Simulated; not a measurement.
# Geometry relaxation of C2H6F2 (part 1 of 2)

- system: C2H6F2, SMILES CF.CF
- method: RKS PBE-D4/def2-SVP

Figures and captions count atoms from 1; the log counts them from 0 in places.

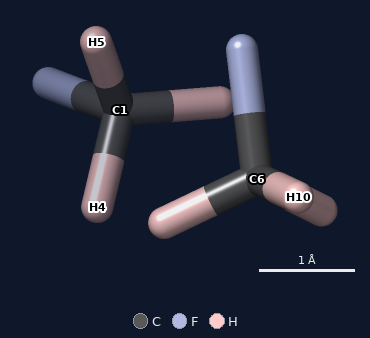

Figure 1. The input geometry (stick view, seen at an oblique angle; atoms are numbered from 1 in the order of the input). Bond lengths as drawn: C–F 1.36 to 1.37 Å and C–H 1.09 Å.

**Summary**

- outcome: converged
- total energy: −7590.7169 eV
- mean-field energy: −7590.6297 eV
- dispersion energy: −0.0872 eV
- SCF solution under orbital rotations: stable
- largest force (length of the vector) at the end: 0.027 eV/Å
- dipole moment: 3.10 D
- hardware: 4 threads of Intel Xeon, 15 GiB of memory available, shared host
- wall time: 4 s (CPU time 13 s)
- peak memory: 0.12 GiB

**Input**
```yaml
crystal:
  periodic: [false, false, false]
  atoms:
    - {symbol: C, position_ang: [0.070900, -0.008300, -1.836800]}
    - {symbol: F, position_ang: [-0.149800, -0.040400, -3.182900]}
    - {symbol: H, position_ang: [1.059400, 0.419500, -1.666500]}
    - {symbol: H, position_ang: [0.022600, -1.033400, -1.466200]}
    - {symbol: H, position_ang: [-0.700600, 0.610900, -1.378600]}
    - {symbol: C, position_ang: [-0.036000, -0.052400, 1.928800]}
    - {symbol: F, position_ang: [-0.503200, 1.156200, 1.491700]}
    - {symbol: H, position_ang: [0.986500, -0.167800, 1.568100]}
    - {symbol: H, position_ang: [-0.683100, -0.830800, 1.522400]}
    - {symbol: H, position_ang: [-0.066600, -0.053500, 3.020100]}
basis:
  gaussian: {orbitals: def2-SVP}
hamiltonian: {xc: pbe, dispersion: d4}
relax: {f_tol: 0.03, max_steps: 250}
```

Command:
```bash
dft run in.yaml --threads 4 --pin off --events-out ev --progress --plain --max-ram 9574MiB
```

**What the program printed**
```
Functional definition: PBE
  name "PBE"
  cite "Perdew, Burke & Ernzerhof, Phys. Rev. Lett. 77, 3865 (1996) doi:10.1103/PhysRevLett.77.3865"
  parent pbe
  parameter kappa = 0.804
  parameter beta = 0.06672455060314922
  exchange = pbe_x(kappa = kappa, mu = beta*pi^2/3)
  correlation = pbe_c(beta = beta)
960 factors; their error is unknown
mean field evaluation 1: about -7585.0167 eV, gradient 4.8e1 eV
mean field evaluation 2: about -7582.0270 eV, gradient 5.9e1 eV
mean field evaluation 4: about -7590.5253 eV, gradient 1.6e0 eV
mean field evaluation 8: about -7590.4826 eV, gradient 3.8e-2 eV
mean field -7590.48259445 eV, -278.9450903320 hartree, gradient 2.5e-5 eV, S^2 0.000000; 0 other end points of the search recorded, 0 dependent functions left out
the calculation of the forces begins
reference -7590.48262198 eV, -278.9450913439 hartree; 18, 18 occupied and 68, 68 virtual orbitals, 960 factors
relax step   1: F+E_penalty+E_count = -7590.56423876 eV  Δ(F+E_penalty+E_count) = +0.000e0 eV  max|allowed force component| = 9.453e-1 eV/Å  Δτ_max = 0.0000 Å  (25 SCF iters, accepted)
these checks for a lower state are left out or cut short: starts, cluster_reference, orbital_swaps, neighbouring_geometries, increment
960 factors; their error is unknown
mean field evaluation 16: about -7590.5311 eV, gradient 5.6e0 eV
mean field -7590.59577591 eV, -278.9492496740 hartree, gradient 5.1e-6 eV, S^2 0.000000; 0 other end points of the search recorded, 0 dependent functions left out
the calculation of the forces begins
reference -7590.59580321 eV, -278.9492506775 hartree; 18, 18 occupied and 68, 68 virtual orbitals, 960 factors
relax step   2: F+E_penalty+E_count = -7590.68219467 eV  Δ(F+E_penalty+E_count) = -1.180e-1 eV  max|allowed force component| = 2.651e-1 eV/Å  Δτ_max = 0.1939 Å  (28 SCF iters, accepted)
these checks for a lower state are left out or cut short: starts, cluster_reference, orbital_swaps, neighbouring_geometries, increment
960 factors; their error is unknown
mean field -7590.60109636 eV, -278.9494451970 hartree, gradient 5.2e-6 eV, S^2 0.000000; 0 other end points of the search recorded, 0 dependent functions left out
the calculation of the forces begins
reference -7590.60112386 eV, -278.9494462077 hartree; 18, 18 occupied and 68, 68 virtual orbitals, 960 factors
relax step   3: F+E_penalty+E_count = -7590.69030267 eV  Δ(F+E_penalty+E_count) = -8.108e-3 eV  max|allowed force component| = 3.284e-1 eV/Å  Δτ_max = 0.1903 Å  (27 SCF iters, accepted)
these checks for a lower state are left out or cut short: starts, cluster_reference, orbital_swaps, neighbouring_geometries, increment
960 factors; their error is unknown
mean field evaluation 32: about -7590.6082 eV, gradient 1.8e-1 eV
mean field -7590.60823986 eV, -278.9497077157 hartree, gradient 1.1e-5 eV, S^2 0.000000; 0 other end points of the search recorded, 0 dependent functions left out
the calculation of the forces begins
reference -7590.60826731 eV, -278.9497087245 hartree; 18, 18 occupied and 68, 68 virtual orbitals, 960 factors
relax step   4: F+E_penalty+E_count = -7590.69628606 eV  Δ(F+E_penalty+E_count) = -5.983e-3 eV  max|allowed force component| = 1.154e-1 eV/Å  Δτ_max = 0.0481 Å  (27 SCF iters, accepted)
these checks for a lower state are left out or cut short: starts, cluster_reference, orbital_swaps, neighbouring_geometries, increment
960 factors; their error is unknown
mean field -7590.61204914 eV, -278.9498477042 hartree, gradient 2.5e-5 eV, S^2 0.000000; 0 other end points of the search recorded, 0 dependent functions left out
the calculation of the forces begins
reference -7590.61207637 eV, -278.9498487048 hartree; 18, 18 occupied and 68, 68 virtual orbitals, 960 factors
relax step   5: F+E_penalty+E_count = -7590.70063013 eV  Δ(F+E_penalty+E_count) = -4.344e-3 eV  max|allowed force component| = 6.328e-2 eV/Å  Δτ_max = 0.0949 Å  (27 SCF iters, accepted)
these checks for a lower state are left out or cut short: starts, cluster_reference, orbital_swaps, neighbouring_geometries, increment
960 factors; their error is unknown
mean field -7590.61920874 eV, -278.9501108145 hartree, gradient 4.7e-6 eV, S^2 0.000000; 0 other end points of the search recorded, 0 dependent functions left out
the calculation of the forces begins
reference -7590.61923642 eV, -278.9501118321 hartree; 18, 18 occupied and 68, 68 virtual orbitals, 960 factors
relax step   6: F+E_penalty+E_count = -7590.70704195 eV  Δ(F+E_penalty+E_count) = -6.412e-3 eV  max|allowed force component| = 1.395e-1 eV/Å  Δτ_max = 0.1208 Å  (27 SCF iters, accepted)
these checks for a lower state are left out or cut short: starts, cluster_reference, orbital_swaps, neighbouring_geometries, increment
960 factors; their error is unknown
mean field -7590.60555016 eV, -278.9496088710 hartree, gradient 8.7e-6 eV, S^2 0.000000; 0 other end points of the search recorded, 0 dependent functions left out
the calculation of the forces begins
reference -7590.60557817 eV, -278.9496099005 hartree; 18, 18 occupied and 68, 68 virtual orbitals, 960 factors
relax step   7: F+E_penalty+E_count = -7590.69410595 eV  Δ(F+E_penalty+E_count) = +1.294e-2 eV  max|allowed force component| = 7.237e-1 eV/Å  Δτ_max = 0.1974 Å  (33 SCF iters, rejected (line search))
these checks for a lower state are left out or cut short: starts, cluster_reference, orbital_swaps, neighbouring_geometries, increment
960 factors; their error is unknown
mean field evaluation 64: about -7590.6252 eV, gradient 1.8e-5 eV
mean field -7590.62524077 eV, -278.9503324878 hartree, gradient 1.8e-5 eV, S^2 0.000000; 0 other end points of the search recorded, 0 dependent functions left out
the calculation of the forces begins
reference -7590.62526877 eV, -278.9503335166 hartree; 18, 18 occupied and 68, 68 virtual orbitals, 960 factors
relax step   8: F+E_penalty+E_count = -7590.71301765 eV  Δ(F+E_penalty+E_count) = -5.976e-3 eV  max|allowed force component| = 1.853e-2 eV/Å  Δτ_max = 0.0985 Å  (27 SCF iters, accepted)
these checks for a lower state are left out or cut short: starts, cluster_reference, orbital_swaps, neighbouring_geometries, increment
960 factors; their error is unknown
mean field -7590.62779928 eV, -278.9504265113 hartree, gradient 1.5e-5 eV, S^2 0.000000; 0 other end points of the search recorded, 0 dependent functions left out
the calculation of the forces begins
reference -7590.62782742 eV, -278.9504275452 hartree; 18, 18 occupied and 68, 68 virtual orbitals, 960 factors
relax step   9: F+E_penalty+E_count = -7590.71555945 eV  Δ(F+E_penalty+E_count) = -2.542e-3 eV  max|allowed force component| = 8.175e-2 eV/Å  Δτ_max = 0.0958 Å  (27 SCF iters, accepted)
these checks for a lower state are left out or cut short: starts, cluster_reference, orbital_swaps, neighbouring_geometries, increment
960 factors; their error is unknown
mean field -7590.62961851 eV, -278.9504933665 hartree, gradient 1.1e-5 eV, S^2 0.000000; 0 other end points of the search recorded, 0 dependent functions left out
the calculation of the forces begins
reference -7590.62964673 eV, -278.9504944038 hartree; 18, 18 occupied and 68, 68 virtual orbitals, 960 factors
relax step  10: F+E_penalty+E_count = -7590.71657543 eV  Δ(F+E_penalty+E_count) = -1.016e-3 eV  max|allowed force component| = 6.450e-2 eV/Å  Δτ_max = 0.0647 Å  (26 SCF iters, accepted)
these checks for a lower state are left out or cut short: starts, cluster_reference, orbital_swaps, neighbouring_geometries, increment
960 factors; their error is unknown
mean field -7590.62967061 eV, -278.9504952813 hartree, gradient 9.8e-6 eV, S^2 0.000000; 0 other end points of the search recorded, 0 dependent functions left out
the calculation of the forces begins
reference -7590.62969890 eV, -278.9504963210 hartree; 18, 18 occupied and 68, 68 virtual orbitals, 960 factors
relax step  11: F+E_penalty+E_count = -7590.71687185 eV  Δ(F+E_penalty+E_count) = -2.964e-4 eV  max|allowed force component| = 2.568e-2 eV/Å  Δτ_max = 0.0405 Å  (26 SCF iters, accepted)
960 factors; their error is unknown
mean field evaluation 96: about -7590.6297 eV, gradient 4.8e-2 eV
```

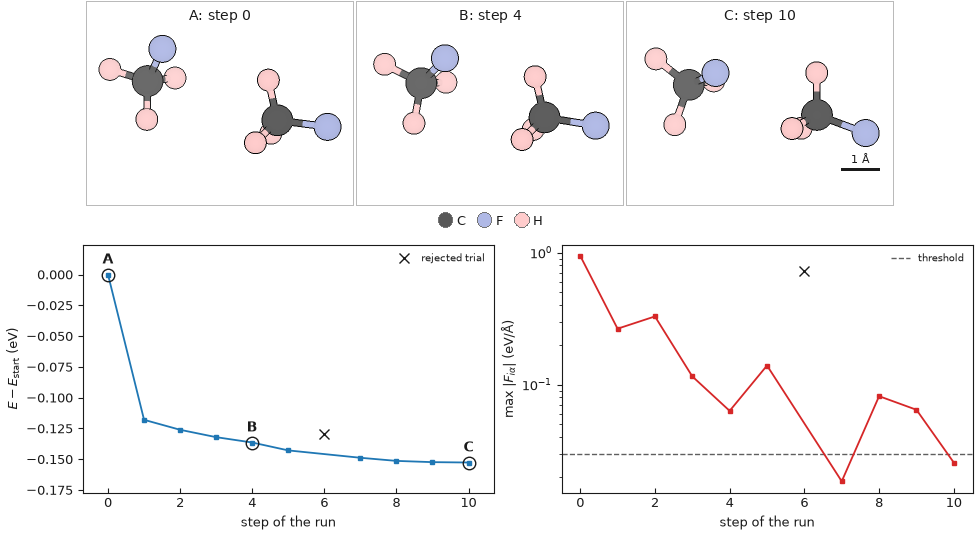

Figure 2. Frames of the relaxation (ball-and-stick view, seen at a tilt) above the curves, on which the letters mark them (the first geometry is step 0 here and step 1 in the log).

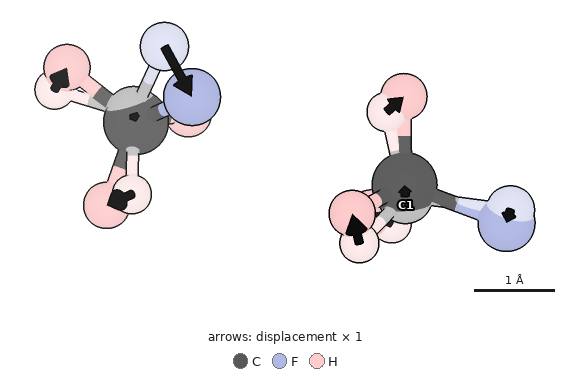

Figure 3. Start (faint) and end (solid) with the displacements as black arrows, at true length (ball-and-stick view, seen at a tilt). The two geometries are laid on each other by the best rigid fit. The atom that moves furthest after the best rigid fit is F7 (0.73 Å). By element the largest moves are F 0.73 Å, H 0.51 Å, C 0.15 Å. Among the contacts that change: C1–H3 1.090 → 1.112 Å, C6–F7 1.367 → 1.383 Å, C1–F2 1.364 → 1.379 Å. Among the angles that change: F2–C1–H3 108.1° → 110.7°, H3–C1–H5 110.7° → 108.3°, H3–C1–H4 110.8° → 108.5°. The energy falls by 0.153 eV in 10 geometry steps. The largest force component goes from 0.95 to 0.026 eV/Å. The line search rejected the trial step at point 6 (counted from 0) and went back. (Atoms are counted from 1 in the order of the input.)

```
mean field -7590.62967061 eV, -278.9504952813 hartree, gradient 9.8e-6 eV, S^2 0.000000; 1 other end points of the search recorded, 0 dependent functions left out
the calculation of the forces begins
reference -7590.62969890 eV, -278.9504963210 hartree; 18, 18 occupied and 68, 68 virtual orbitals, 960 factors
Total energy: -7590.71690015 eV, -278.9537009076 hartree
Atom 0 at    -0.036624     0.106250    -1.805122 Å, force     0.009912     0.006781     0.002623 eV/Å
Atom 1 at    -0.044703    -0.161416    -3.157526 Å, force    -0.004282     0.004265    -0.005490 eV/Å
Atom 2 at     0.837672     0.737888    -1.535682 Å, force    -0.015826    -0.013422    -0.005308 eV/Å
Atom 3 at     0.022817    -0.844076    -1.228646 Å, force    -0.001121     0.008777    -0.000910 eV/Å
Atom 4 at    -0.962134     0.644470    -1.505940 Å, force     0.012004    -0.010066    -0.004259 eV/Å
Atom 5 at     0.038781    -0.133767     1.878389 Å, force     0.014799    -0.005729     0.012937 eV/Å
Atom 6 at    -0.021822     0.912749     0.976981 Å, force    -0.001386    -0.002681     0.018745 eV/Å
```
